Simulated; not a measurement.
# Li2CuO2: parallel and opposed starts, part 2 of 3

Wanted: the moments of Li2CuO2 and the energy of each order that was tried.

Plane-wave spin-polarised DFT; first run at PBEsol with U = 7.8 eV on Cu d; each input names its own settings.

So far, largest site moment (μB): step 2 (run 1 (ferro +)) 0.585; step 3 (run 2 (antiferro q=(0,1/2,1/2) +−)) 0.590.

### 4. Run 3 (antiferro q=(1/2,1/2,0) +−)

Level of this step: PBEsol with U = 7.8 eV on Cu d; plane-wave spin-polarised DFT, collinear, default PAW files, self-consistent single point.

The density is converged from the given moments; the state reached depends on that start.

To compare like with like, the orbital state of the lowest run so far is carried over.

The cell is doubled to 10 atoms to hold this order.

This run holds the same structure in another cell (a 3.554 → 7.108 Å, b 7.108 → 6.503 Å, c 5.726 → 5.295 Å, α 64.7 → 103.2°, β 77.0 → 102.1°, γ 47.6 → 23.8°).

input.yaml reads:

```yaml
crystal:
  lattice:
    - [6.50305, -2.86887, 0.0]
    - [6.50305, 0.0, 0.0]
    - [-1.210571, 0.0, 5.154454]
  atoms:
    - { symbol: Li, position: [0.0, 0.172008, 0.646616] }
    - { symbol: Li, position: [0.5, 0.172008, 0.646616] }
    - { symbol: Li, position: [0.0, 0.827992, 0.353384] }
    - { symbol: Li, position: [0.5, 0.827992, 0.353384] }
    - { symbol: Cu, position: [0.0, 0.5, 0.0], spin: 1.0 }
    - { symbol: Cu, position: [0.5, 0.5, 0.0], spin: -1.0 }
    - { symbol: O, position: [0.0, 0.105455, 0.25683] }
    - { symbol: O, position: [0.5, 0.105455, 0.25683] }
    - { symbol: O, position: [0.0, 0.894545, 0.74317] }
    - { symbol: O, position: [0.5, 0.894545, 0.74317] }
magnetization:
  spin_polarized: true
kpoints:
  mp_grid: { grid: [6, 12, 6] }
hamiltonian:
  xc: pbesol
  hubbard:
    occupation_matrices:
      a2_more:
        matrix:
          - [0.9966, 0.0018, 0.0, 0.0037, 0.0]
          - [0.0018, 0.9956, 0.0, -0.0048, 0.0]
          - [0.0, 0.0, 0.9954, 0.0, 0.001]
          - [0.0037, -0.0048, 0.0, 0.9882, 0.0]
          - [0.0, 0.0, 0.001, 0.0, 0.9976]
      a2_less:
        matrix:
          - [0.9964, 0.0021, 0.0, 0.0042, 0.0]
          - [0.0021, 0.9953, 0.0, -0.0055, 0.0]
          - [0.0, 0.0, 0.5031, 0.0, 0.1415]
          - [0.0042, -0.0055, 0.0, 0.9869, 0.0]
          - [0.0, 0.0, 0.1415, 0.0, 0.9575]
    sites:
      - { site: 4, l: d, u_eff: 7.8, starting_ns: [{ spin: up, occupation_matrix: a2_more }, { spin: down, occupation_matrix: a2_less }] }
      - { site: 5, l: d, u_eff: 7.8, starting_ns: [{ spin: up, occupation_matrix: a2_less }, { spin: down, occupation_matrix: a2_more }] }
    projectors: ortho-atomic
scf:
  occupations: { method: fermi_dirac, width: 0.05 }
  lower_state_search: "off"
checkpoint:
  write: ground.run
  compress: false
  write_wavefunctions: false
  write_every: 100000
```

The run is started by

```sh
> dft run input.yaml --threads 4 --pin off --max-ram 8192MiB --backend cpu --events-out ev --progress --plain --runs-dir out
```

Numbers of over 12 decimals in the logs are rounded to 6 here.

Output:

```text
[...]
Crystal: 10 atoms, lattice volume = 96.164 Å³
Basis set: ecut = 420 eV, 1865 PW (Γ)
Bands: 48, of which v1, the nominal top of the filled ones, is band 37 counted from 1 (36 counted from 0)
Symmetry: 4 space group operations
[...]
k-points: 134 of 432
[...]
Starting moments: Σ|m| = 2 μB on 2 of 10 sites
[...]
Free energy (F): -16233.887442 eV
[...]
Internal energy: -16233.887440 eV  (E = F + TS)
E sigma→0 (E₀):  -16233.887441 eV
Entropy (-TS):   -0.000001 eV (-0.000 meV/atom)
Fermi energy:    6.924489 eV
[...]
--- Specified on-site occupations, and those of the state reported ---
  electrons in the specified blocks: 18.8252 specified, 18.8426 found
[...]
Occupation matrices written to <dir>
[key lines of the parts left out:]
SCF converged after 14 iterations
Magnetization: 0.0000 μB (37.0000 up, 37.0000 down)
```

Elapsed: 13 s, on 4 threads of Arm Neoverse V1, shared host; peak memory 1.1 GiB; 49 s of CPU time.

Site moment by atom:

```
atom  site moment (μB)
 Li1             0.001
 Li2            -0.001
 Li3             0.001
 Li4            -0.001
 Cu5             0.581
 Cu6            -0.581
  O7            -0.186
  O8             0.186
  O9            -0.186
 O10             0.186
```

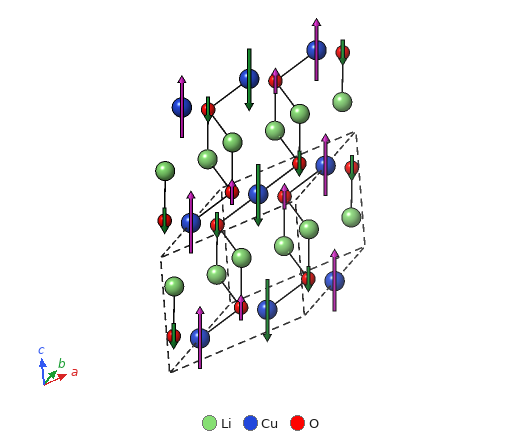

Site moment as arrows, the longest 0.581 μB. Up and down stand for the sign. Arrows give size and sign along the axis of quantisation, drawn up and down the page. Each arrow also spans its atom, so small moments look longer than they are. The two directions have two colours. Bonds to atoms that aren't drawn are left out. 1×1×2 cells are drawn. Some periodic images of atoms are drawn too.

The run ends antiferromagnetic, with moments up to 0.581 μB, 1.12 meV an atom below the first run in free energy.

### 5. Start 4: antiferro q=(0,0,1/2) +−

The density is converged from the given moments; the state reached depends on that start.

The shells start from the occupation matrices of the lowest run so far, in the hope that the orders share one orbital state.

The cell is doubled to 10 atoms to hold this order.

This run holds the same structure in another cell (a 7.108 → 3.554 Å, b 6.503 → 3.554 Å, c 5.295 → 10.589 Å, α 103.2 → 102.1°, γ 23.8 → 47.6°).

input.yaml reads:

```yaml
crystal:
  lattice:
    - [3.251525, -1.434435, 0.0]
    - [3.251525, 1.434435, 0.0]
    - [-2.421142, 0.0, 10.308908]
  atoms:
    - { symbol: Li, position: [0.172008, 0.172008, 0.323308] }
    - { symbol: Li, position: [0.172008, 0.172008, 0.823308] }
    - { symbol: Li, position: [0.827992, 0.827992, 0.176692] }
    - { symbol: Li, position: [0.827992, 0.827992, 0.676692] }
    - { symbol: Cu, position: [0.5, 0.5, 0.0], spin: 1.0 }
    - { symbol: Cu, position: [0.5, 0.5, 0.5], spin: -1.0 }
    - { symbol: O, position: [0.105455, 0.105455, 0.128415] }
    - { symbol: O, position: [0.105455, 0.105455, 0.628415] }
    - { symbol: O, position: [0.894545, 0.894545, 0.371585] }
    - { symbol: O, position: [0.894545, 0.894545, 0.871585] }
magnetization:
  spin_polarized: true
kpoints:
  mp_grid: { grid: [12, 12, 3] }
hamiltonian:
  xc: pbesol
  hubbard:
    occupation_matrices:
      a2_more:
        matrix:
          - [0.9966, 0.0018, 0.0, 0.0037, 0.0]
          - [0.0018, 0.9957, 0.0, -0.0048, 0.0]
          - [0.0, 0.0, 0.995, 0.0, 0.001]
          - [0.0037, -0.0048, 0.0, 0.9883, 0.0]
          - [0.0, 0.0, 0.001, 0.0, 0.9976]
      a2_less:
        matrix:
          - [0.9964, 0.0021, 0.0, 0.0043, 0.0]
          - [0.0021, 0.9952, 0.0, -0.0056, 0.0]
          - [0.0, 0.0, 0.5065, 0.0, 0.1402]
          - [0.0043, -0.0056, 0.0, 0.9867, 0.0]
          - [0.0, 0.0, 0.1402, 0.0, 0.958]
    sites:
      - { site: 4, l: d, u_eff: 7.8, starting_ns: [{ spin: up, occupation_matrix: a2_more }, { spin: down, occupation_matrix: a2_less }] }
      - { site: 5, l: d, u_eff: 7.8, starting_ns: [{ spin: up, occupation_matrix: a2_less }, { spin: down, occupation_matrix: a2_more }] }
    projectors: ortho-atomic
scf:
  occupations: { method: fermi_dirac, width: 0.05 }
  lower_state_search: "off"
checkpoint:
  write: ground.run
  compress: false
  write_wavefunctions: false
  write_every: 100000
```

Output:

```text
[...]
Crystal: 10 atoms, lattice volume = 96.164 Å³
Basis set: ecut = 420 eV, 1851 PW (Γ)
Bands: 48, of which v1, the nominal top of the filled ones, is band 37 counted from 1 (36 counted from 0)
Symmetry: 4 space group operations
[...]
k-points: 121 of 432
[...]
Starting moments: Σ|m| = 2 μB on 2 of 10 sites
[...]
Free energy (F): -16233.888686 eV
[...]
Internal energy: -16233.888685 eV  (E = F + TS)
E sigma→0 (E₀):  -16233.888686 eV
Entropy (-TS):   -0.000001 eV (-0.000 meV/atom)
Fermi energy:    6.950558 eV
[...]
--- Specified on-site occupations, and those of the state reported ---
  electrons in the specified blocks: 18.8320 specified, 18.8436 found
[...]
Occupation matrices written to <dir>
[key lines of the parts left out:]
SCF converged after 14 iterations
Magnetization: 0.0000 μB (37.0000 up, 37.0000 down)
```

Run time: 13 s. Hardware: 4 threads; peak memory 1 GiB; 49 s of CPU time.

The run ends antiferromagnetic, with moments up to 0.579 μB, 1.25 meV an atom below the first run in free energy.

### 6. Order 5, typed as antiferro q=(0,1/2,0) +−

To compare like with like, the orbital state of the lowest run so far is carried over.

The cell is doubled to 10 atoms to hold this order.

This run holds the same structure in another cell (b 3.554 → 7.108 Å, c 10.589 → 5.295 Å).

input.yaml reads:

```yaml
crystal:
  lattice:
    - [3.251525, -1.434435, 0.0]
    - [6.50305, 2.86887, 0.0]
    - [-1.210571, 0.0, 5.154454]
  atoms:
    - { symbol: Li, position: [0.172008, 0.086004, 0.646616] }
    - { symbol: Li, position: [0.172008, 0.586004, 0.646616] }
    - { symbol: Li, position: [0.827992, 0.413996, 0.353384] }
    - { symbol: Li, position: [0.827992, 0.913996, 0.353384] }
    - { symbol: Cu, position: [0.5, 0.25, 0.0], spin: 1.0 }
    - { symbol: Cu, position: [0.5, 0.75, 0.0], spin: -1.0 }
    - { symbol: O, position: [0.105455, 0.0527275, 0.25683] }
    - { symbol: O, position: [0.105455, 0.5527275, 0.25683] }
    - { symbol: O, position: [0.894545, 0.4472725, 0.74317] }
    - { symbol: O, position: [0.894545, 0.9472725, 0.74317] }
magnetization:
  spin_polarized: true
kpoints:
  mp_grid: { grid: [12, 6, 6] }
hamiltonian:
  xc: pbesol
  hubbard:
    occupation_matrices:
      a2_more:
        matrix:
          - [0.9966, 0.0018, 0.0, 0.0037, 0.0]
          - [0.0018, 0.9956, 0.0, -0.0048, 0.0]
          - [0.0, 0.0, 0.995, 0.0, 0.0011]
          - [0.0037, -0.0048, 0.0, 0.9881, 0.0]
          - [0.0, 0.0, 0.0011, 0.0, 0.9976]
      a2_less:
        matrix:
          - [0.9964, 0.0021, 0.0, 0.0042, 0.0]
          - [0.0021, 0.9953, 0.0, -0.0055, 0.0]
          - [0.0, 0.0, 0.5071, 0.0, 0.1403]
          - [0.0042, -0.0055, 0.0, 0.9868, 0.0]
          - [0.0, 0.0, 0.1403, 0.0, 0.9579]
    sites:
      - { site: 4, l: d, u_eff: 7.8, starting_ns: [{ spin: up, occupation_matrix: a2_more }, { spin: down, occupation_matrix: a2_less }] }
      - { site: 5, l: d, u_eff: 7.8, starting_ns: [{ spin: up, occupation_matrix: a2_less }, { spin: down, occupation_matrix: a2_more }] }
    projectors: ortho-atomic
scf:
  occupations: { method: fermi_dirac, width: 0.05 }
  lower_state_search: "off"
checkpoint:
  write: ground.run
  compress: false
  write_wavefunctions: false
  write_every: 100000
```

Output:

```text
[...]
Crystal: 10 atoms, lattice volume = 96.164 Å³
Basis set: ecut = 420 eV, 1869 PW (Γ)
Bands: 48, of which v1, the nominal top of the filled ones, is band 37 counted from 1 (36 counted from 0)
Symmetry: 2 space group operations
[...]
k-points: 220 of 432
[...]
Starting moments: Σ|m| = 2 μB on 2 of 10 sites
[...]
Free energy (F): -16233.851695 eV
[...]
Internal energy: -16233.851694 eV  (E = F + TS)
E sigma→0 (E₀):  -16233.851695 eV
Entropy (-TS):   -0.000001 eV (-0.000 meV/atom)
Fermi energy:    6.802674 eV
[...]
--- Specified on-site occupations, and those of the state reported ---
  electrons in the specified blocks: 18.8328 specified, 18.8250 found
[...]
Occupation matrices written to <dir>
[key lines of the parts left out:]
SCF converged after 14 iterations
Magnetization: 0.0000 μB (37.0000 up, 37.0000 down)
```

It took 22 s on 4 threads; peak memory 1.6 GiB; 86 s of CPU time.

The run ends antiferromagnetic, with moments up to 0.592 μB, 2.45 meV an atom above the first run in free energy.

### 7. Run 6 (antiferro q=(1/2,1/2,0) +−)

An open shell under U can end in several orbital states, so this order is run again from the occupation matrices of the lowest run so far.

input.yaml, the sections that differ from step 6:

```yaml
crystal:
  lattice:
    - [6.50305, -2.86887, 0.0]
    - [6.50305, 0.0, 0.0]
    - [-1.210571, 0.0, 5.154454]
  atoms:
    - { symbol: Li, position: [0.0, 0.172008, 0.646616] }
    - { symbol: Li, position: [0.5, 0.172008, 0.646616] }
    - { symbol: Li, position: [0.0, 0.827992, 0.353384] }
    - { symbol: Li, position: [0.5, 0.827992, 0.353384] }
    - { symbol: Cu, position: [0.0, 0.5, 0.0], spin: 1.0 }
    - { symbol: Cu, position: [0.5, 0.5, 0.0], spin: -1.0 }
    - { symbol: O, position: [0.0, 0.105455, 0.25683] }
    - { symbol: O, position: [0.5, 0.105455, 0.25683] }
    - { symbol: O, position: [0.0, 0.894545, 0.74317] }
    - { symbol: O, position: [0.5, 0.894545, 0.74317] }
kpoints:
  mp_grid: { grid: [6, 12, 6] }
# magnetization, hamiltonian, scf, checkpoint: as in step 6
```

Output:

```text
[...]
Crystal: 10 atoms, lattice volume = 96.164 Å³
Basis set: ecut = 420 eV, 1865 PW (Γ)
Bands: 48, of which v1, the nominal top of the filled ones, is band 37 counted from 1 (36 counted from 0)
Symmetry: 4 space group operations
[...]
k-points: 134 of 432
[...]
Starting moments: Σ|m| = 2 μB on 2 of 10 sites
[...]
Free energy (F): -16233.887442 eV
[...]
Internal energy: -16233.887440 eV  (E = F + TS)
E sigma→0 (E₀):  -16233.887441 eV
Entropy (-TS):   -0.000001 eV (-0.000 meV/atom)
Fermi energy:    6.924540 eV
[...]
--- Specified on-site occupations, and those of the state reported ---
  electrons in the specified blocks: 18.8328 specified, 18.8426 found
[...]
Occupation matrices written to <dir>
[key lines of the parts left out:]
SCF converged after 14 iterations
Magnetization: 0.0000 μB (37.0000 up, 37.0000 down)
```

Run time: 11 s. Hardware: 4 threads; peak memory 1.1 GiB.

The run ends antiferromagnetic, with moments up to 0.581 μB, 1.12 meV an atom below the first run in free energy.

It ends on the same state as the earlier run of this order.

### 8. Order 7, typed as ferro +

An open shell under U can end in several orbital states, so this order is run again from the occupation matrices of the lowest run so far.

input.yaml reads:

```yaml
crystal:
  lattice:
    - [3.251525, -1.434435, 0.0]
    - [3.251525, 1.434435, 0.0]
    - [-1.210571, 0.0, 5.154454]
  atoms:
    - { symbol: Li, position: [0.172008, 0.172008, 0.646616] }
    - { symbol: Li, position: [0.827992, 0.827992, 0.353384] }
    - { symbol: Cu, position: [0.5, 0.5, 0.0], spin: 1.0 }
    - { symbol: O, position: [0.105455, 0.105455, 0.25683] }
    - { symbol: O, position: [0.894545, 0.894545, 0.74317] }
magnetization:
  spin_polarized: true
kpoints:
  mp_grid: { grid: [12, 12, 6] }
hamiltonian:
  xc: pbesol
  hubbard:
    occupation_matrices:
      a2_more:
        matrix:
          - [0.9966, 0.0018, 0.0, 0.0037, 0.0]
          - [0.0018, 0.9956, 0.0, -0.0048, 0.0]
          - [0.0, 0.0, 0.995, 0.0, 0.0011]
          - [0.0037, -0.0048, 0.0, 0.9881, 0.0]
          - [0.0, 0.0, 0.0011, 0.0, 0.9976]
      a2_less:
        matrix:
          - [0.9964, 0.0021, 0.0, 0.0042, 0.0]
          - [0.0021, 0.9953, 0.0, -0.0055, 0.0]
          - [0.0, 0.0, 0.5071, 0.0, 0.1403]
          - [0.0042, -0.0055, 0.0, 0.9868, 0.0]
          - [0.0, 0.0, 0.1403, 0.0, 0.9579]
    sites:
      - { site: 2, l: d, u_eff: 7.8, starting_ns: [{ spin: up, occupation_matrix: a2_more }, { spin: down, occupation_matrix: a2_less }] }
    projectors: ortho-atomic
scf:
  occupations: { method: fermi_dirac, width: 0.05 }
  lower_state_search: "off"
checkpoint:
  write: ground.run
  compress: false
  write_wavefunctions: false
  write_every: 100000
```

Output:

```text
[...]
Crystal: 5 atoms, lattice volume = 48.082 Å³
Basis set: ecut = 420 eV, 931 PW (Γ)
Bands: 24, of which v1, the nominal top of the filled ones, is band 19 counted from 1 (18 counted from 0)
Symmetry: 4 space group operations
[...]
k-points: 242 of 864
[...]
Starting moments: Σ|m| = 1 μB on 1 of 5 sites
[...]
Free energy (F): -8116.938096 eV
[...]
Internal energy: -8116.938092 eV  (E = F + TS)
E sigma→0 (E₀):  -8116.938094 eV
Entropy (-TS):   -0.000004 eV (-0.001 meV/atom)
Fermi energy:    6.869910 eV
[...]
--- Specified on-site occupations, and those of the state reported ---
  electrons in the specified blocks: 9.4164 specified, 9.4180 found
[...]
Occupation matrices written to <dir>
[key lines of the parts left out:]
SCF converged after 15 iterations
Magnetization: 1.0000 μB (19.0000 up, 18.0000 down)
```

Elapsed: 12 s, on 4 threads; peak memory 0.72 GiB; 45 s of CPU time.

The run ends ferromagnetic, with moments up to 0.585 μB.

It ends on the same state as the earlier run of this order.

(Part 2 of 3 ends here.)

[Logs and program files are shortened in this print: banners, set-up blocks, solver, clock and traceback lines can be left out without a mark of their own.]

[Logs are printed without paths, hosts, clocks, repeated set-up lines and the standing remarks that a program may print on its own settings, such as how far it seeks lower states.]

[Hosts, paths, dates, database ids (printed as entryN), source tags and the programs' standing remarks are cut or masked in the printed files.]

[Where a cell is said to come from a database of computed structures, the database is the Materials Project.]
